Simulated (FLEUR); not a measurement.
**A series of single points on VWC2**

System: VWC2 (R-3m, 4 atoms in the cell).
Method: Kohn-Sham DFT of a periodic cell, LDA, all-electron, spin-polarised (FLEUR MaX-R8.1 (later development tree)).

The 5 runs differ only in the geometry, by an even scaling of the cell at fixed fractional positions. The structure derives from a Materials Project entry.

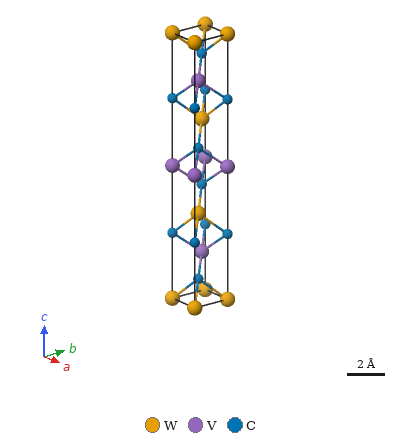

Figure 1. The structure of run 3 (ball-and-stick view of the cell 3 times as large as that of the calculation, set on its symmetry axes, seen slightly off an axis). An atom can appear more than once, as a periodic image.

## Input of run 3
```
<?xml version="1.0" encoding="UTF-8" standalone="no"?>
<fleurInput fleurInputVersion="0.39">
   <comment>
      VWC2                                                                                                
   </comment>
   <calculationSetup>
      <cutoffs Kmax="4.83" Gmax="15.0" GmaxXC="15.0" numbands="0"/>
      <scfLoop itmax="60" minDistance="0.00001" maxIterBroyd="15" imix="Anderson" alpha="0.05" precondParam="0.0" spinf="2.0" sdNocoIR="T"/>
      <coreElectrons ctail="T" frcor="F" kcrel="0" coretail_lmax="0"/>
      <xcFunctional name="vwn" relativisticCorrections="F"/>
      <magnetism jspins="2"/>
      <soc l_soc="F" theta="0.0" phi="0.0" spav="F"/>
      <expertModes spex="0" secvar="F"/>
      <geometryOptimization l_f="F" forcealpha="1.0" forcemix="BFGS" epsdisp="0.00001" epsforce="0.00001"/>
      <ldaU l_linMix="F" mixParam="0.05" spinf="1.0"/>
   </calculationSetup>
   <cell>
      <bzIntegration valenceElectrons="49.0" mode="hist" fermiSmearingEnergy="0.00183747">
         <kPointListSelection listName="default-1"/>
         <!-- k-points included here -->
         <xi:include xmlns:xi="http://www.w3.org/2001/XInclude" href="kpts.xml"> </xi:include>
      </bzIntegration>
      <!-- symmetry operations included here -->
      <xi:include xmlns:xi="http://www.w3.org/2001/XInclude" href="sym.xml"> </xi:include>
      <bulkLattice scale="1.0000000000">
         <bravaisMatrix>
            <row-1>    2.8667922295644566     1.6551432655111158     9.3237068627982094</row-1>
            <row-2>   -2.8667922295644566     1.6551432655111158     9.3237068627982094</row-2>
            <row-3>    0.0000000000000000    -3.3102865308332587     9.3237068627982094</row-3>
         </bravaisMatrix>
      </bulkLattice>
   </cell>
   <atomSpecies>
      <species name="Tungsten (W)" element="W" atomicNumber="74">
         <mtSphere radius="2.13" gridPoints="727" logIncrement="0.018"/>
         <atomicCutoffs lmax="9" lnonsphr="9"/>
         <electronConfig flipSpins="F">
            <coreConfig>(1s1/2) (2s1/2) (2p1/2) (2p3/2) (3s1/2) (3p1/2) (3p3/2) (4s1/2) (3d3/2) (3d5/2) (4p1/2) (4p3/2) (4d3/2) (4d5/2)</coreConfig>
            <valenceConfig>(5s1/2) (5p1/2) (5p3/2) (6s1/2) (4f5/2) (4f7/2) (5d3/2) (5d5/2)</valenceConfig>
            <stateOccupation state="(5d3/2)" spinUp="0.800000" spinDown="0.800000"/>
            <stateOccupation state="(5d5/2)" spinUp="1.200000" spinDown="1.200000"/>
         </electronConfig>
         <energyParameters s="6" p="6" d="5" f="4"/>
         <lo type="SCLO" l="0" n="5" eDeriv="0"/>
         <lo type="SCLO" l="1" n="5" eDeriv="0"/>
         <lo type="SCLO" l="2" n="5" eDeriv="2"/>
         <lo type="SCLO" l="3" n="4" eDeriv="2"/>
      </species>
      <species name="Vanadium (2.001" element="V" atomicNumber="23">
         <mtSphere radius="2.03" gridPoints="695" logIncrement="0.017"/>
         <atomicCutoffs lmax="8" lnonsphr="8"/>
         <electronConfig flipSpins="F">
            <coreConfig>(1s1/2) (2s1/2) (2p1/2) (2p3/2)</coreConfig>
            <valenceConfig>(3s1/2) (3p1/2) (3p3/2) (4s1/2) (3d3/2) (3d5/2)</valenceConfig>
            <stateOccupation state="(3d3/2)" spinUp="0.7005" spinDown="0.4995"/>
            <stateOccupation state="(3d5/2)" spinUp="1.8" spinDown="0.0"/>
         </electronConfig>
         <energyParameters s="4" p="4" d="3" f="4"/>
         <lo type="SCLO" l="0" n="3" eDeriv="0"/>
         <lo type="SCLO" l="1" n="3" eDeriv="0"/>
         <lo type="SCLO" l="1" n="3" eDeriv="1"/>
         <lo type="SCLO" l="2" n="3" eDeriv="2"/>
         <lo type="SCLO" l="3" n="4" eDeriv="2"/>
      </species>
      <species name="Carbon (C)" element="C" atomicNumber="6">
         <mtSphere radius="1.55" gridPoints="529" logIncrement="0.02"/>
         <atomicCutoffs lmax="8" lnonsphr="8"/>
         <electronConfig flipSpins="F">
            <coreConfig>(1s1/2)</coreConfig>
            <valenceConfig>(2s1/2) (2p1/2) (2p3/2)</valenceConfig>
            <stateOccupation state="(2p1/2)" spinUp="0.333333" spinDown="0.333333"/>
            <stateOccupation state="(2p3/2)" spinUp="0.666667" spinDown="0.666667"/>
         </electronConfig>
         <energyParameters s="2" p="2" d="3" f="4"/>
         <lo type="SCLO" l="0" n="2" eDeriv="2"/>
         <lo type="SCLO" l="1" n="2" eDeriv="2"/>
         <lo type="SCLO" l="2" n="3" eDeriv="2"/>
      </species>
   </atomSpecies>
   <atomGroups>
      <atomGroup species="Tungsten (W)">
         <relPos label="                   1">.0000000000 .0000000000 .0000000000</relPos>
         <force calculate="T" relaxXYZ="TTT"/>
      </atomGroup>
      <atomGroup species="Vanadium (2.001">
         <relPos label="                   2">1.000/2.000 1.000/2.000 1.000/2.000</relPos>
         <force calculate="T" relaxXYZ="TTT"/>
      </atomGroup>
      <atomGroup species="Carbon (C)">
         <relPos label="                   3">.2464940000 .2464940000 .2464940000</relPos>
         <relPos label="                   4">-.2464940000 -.2464940000 -.2464940000</relPos>
         <force calculate="T" relaxXYZ="TTT"/>
      </atomGroup>
   </atomGroups>
   <output dos="F" band="F" slice="F">
      <checks vchk="F" cdinf="F"/>
      <bandDOS minEnergy="-.5*Htr" maxEnergy="0.5*Htr" sigma="0.015" storeEVData="T"/>
      <vacuumDOS vacdos="F" integ="F" star="F" nstars="0" locx1="0.0" locy1="0.0" locx2="0.0" locy2="0.0" nstm="0" tworkf="0.0"/>
      <unfoldingBand unfoldBand="F" supercellX="1" supercellY="1" supercellZ="1"/>
      <plotting iplot="0" polar="F">
         <plot TwoD="T" vec1="  1.0  0.0  0.0" vec2="  0.0  1.0  0.0" vec3="  0.0  0.0  1.0" zero="  0.0  0.0  0.0" file="plot"/>
      </plotting>
      <chargeDensitySlicing numkpt="0" minEigenval="0.0" maxEigenval="0.0" nnne="0" pallst="F"/>
      <specialOutput eonly="F"/>
      <moessbauerParams electricFieldGradient="T" isomerShift="T" coreHyperfine="T" valenceHyperfine="T"/>
      <magneticCircularDichroism mcd="F" energyLo="-10.0" energyUp="0.0"/>
   </output>
  <!-- We include the file relax.xml here to enable relaxations (see documentation) -->
  <xi:include xmlns:xi="http://www.w3.org/2001/XInclude" href="relax.xml"> <xi:fallback/> </xi:include>
</fleurInput>
```

Command:
```bash
inpgen -f crystal.txt -profile fastHighL; fleur_MPI
```

Lattice vectors (Å) and fractional positions of run 3:
```
   1.517041    0.875864    4.933893
  -1.517041    0.875864    4.933893
   0.000000   -1.751728    4.933893
W   0.000000  0.000000  0.000000
V   0.500000  0.500000  0.500000
C   0.246494  0.246494  0.246494
C   0.753506  0.753506  0.753506
```

Run 2 has the same physical settings and fractional positions; its lattice vectors (Å) are:
```
   1.496538    0.864027    4.867211
  -1.496538    0.864027    4.867211
   0.000000   -1.728053    4.867211
```

## Results, with one run withheld

| run | volume per atom (Å³) | free energy per atom, from the lowest run given (meV) |
| --- | --- | --- |
| 1 | 9.244 | 0.00 |
| 2 | 9.440 | ? |
| 3 | 9.834 | 25.07 |
| 4 | 10.227 | 80.68 |
| 5 | 10.424 | 117.84 |

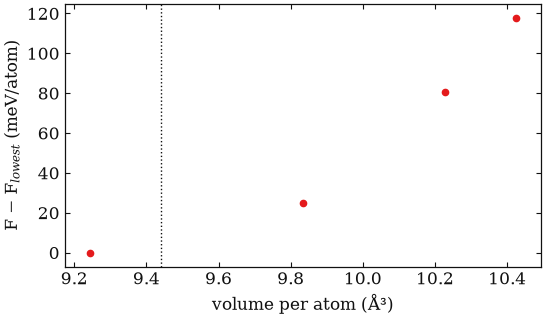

Figure 2. Free energy per atom of the runs given; the dotted line marks run 2.

Fit the runs given and predict run 2.

A quadratic polynomial in V^(−2/3) (the Birch–Murnaghan form), fitted to the 4 runs given, misses them by at most 0.07 meV per atom. With x = V^(−2/3) − 0.21668 Å⁻², it reads F = 34.245 − 8309.2 x + 4.83e+05 x² (meV per atom). At run 2 it gives −0.54 meV per atom, and the run itself gives −0.63. The fit has its minimum at 9.352 Å³ per atom, where V d²F/dV² gives 373 GPa. Cell shape and fractional positions are held, so this is the stiffness under even scaling; the relaxed bulk modulus wasn't computed.

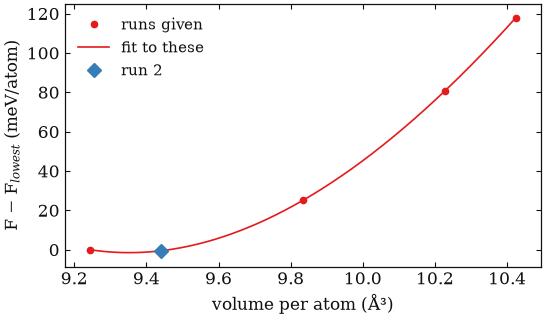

Figure 3. The fit and the withheld run.

## Output (run 2)
```
Welcome to FLEUR        (www.flapw.de)
      MaX-Release 8.1          (www.max-centre.eu)

 ========== k-point set info ==========
 Selected k-point list: default-1
 k-point list type: mesh
 10 x 10 x 10
 Number of k points: 116

 ------------Calculation Setup---------------------------
 Number of MPI-tasks      :            1
 Number of PE/node        :            1
 Number of OMP-threads    :            1
 Most efficient MPI parallelization for:
           1           2           4          29          58         116
 Additional eigenvalue parallelization possible
 Number of basis functions:          643
 Approximate size of matrices (H+S) per k-point:         0.006 GB
 --------------------------------------------------------

 Iteration:     1   Distance:      30.05132317 me/bohr^3

 Iteration:     2   Distance:      24.46998440 me/bohr^3

 Iteration:     3   Distance:       9.44298450 me/bohr^3

 Iteration:     4   Distance:       9.88549436 me/bohr^3

 Iteration:     5   Distance:       8.97052738 me/bohr^3

 Iteration:     6   Distance:       5.34796748 me/bohr^3

 Iteration:     7   Distance:       5.62162499 me/bohr^3

 Iteration:     8   Distance:       3.32212329 me/bohr^3

 Iteration:     9   Distance:       2.68143629 me/bohr^3

 Iteration:    10   Distance:       0.98288939 me/bohr^3

 Iteration:    11   Distance:       1.68561978 me/bohr^3

 Iteration:    12   Distance:       0.42625923 me/bohr^3

 Iteration:    13   Distance:       0.55164826 me/bohr^3

 Iteration:    14   Distance:       0.08964205 me/bohr^3

 Iteration:    15   Distance:       0.06407259 me/bohr^3

 Iteration:    16   Distance:       0.05719956 me/bohr^3

 Iteration:    17   Distance:       0.02870933 me/bohr^3

 Iteration:    18   Distance:       0.02261657 me/bohr^3

 Iteration:    19   Distance:       0.01413603 me/bohr^3

 Iteration:    20   Distance:       0.00514490 me/bohr^3

 Iteration:    21   Distance:       0.00465147 me/bohr^3

 Iteration:    22   Distance:       0.00347236 me/bohr^3

 Iteration:    23   Distance:       0.00175999 me/bohr^3

 Iteration:    24   Distance:       0.00072567 me/bohr^3

 Iteration:    25   Distance:       0.00081184 me/bohr^3

 Iteration:    26   Distance:       0.00017665 me/bohr^3

 Iteration:    27   Distance:       0.00004713 me/bohr^3

 Iteration:    28   Distance:       0.00004358 me/bohr^3

 Iteration:    29   Distance:       0.00001291 me/bohr^3

 Iteration:    30   Distance:       0.00001257 me/bohr^3

 Iteration:    31   Distance:       0.00001128 me/bohr^3

 Iteration:    32   Distance:       0.00000719 me/bohr^3

 ********************************************************************
 Run finished successfully
 Stop message:
   all done
 ********************************************************************
```

Notes: Spin–orbit coupling is left out, which matters for W.

Run times: 5 timed runs behind this (LDA equation of state; inputs of 4 atoms) took 14 to 26 min of wall time each (median 17 min), on one thread of Arm Neoverse V2. The hosts were shared, so the times are rough.
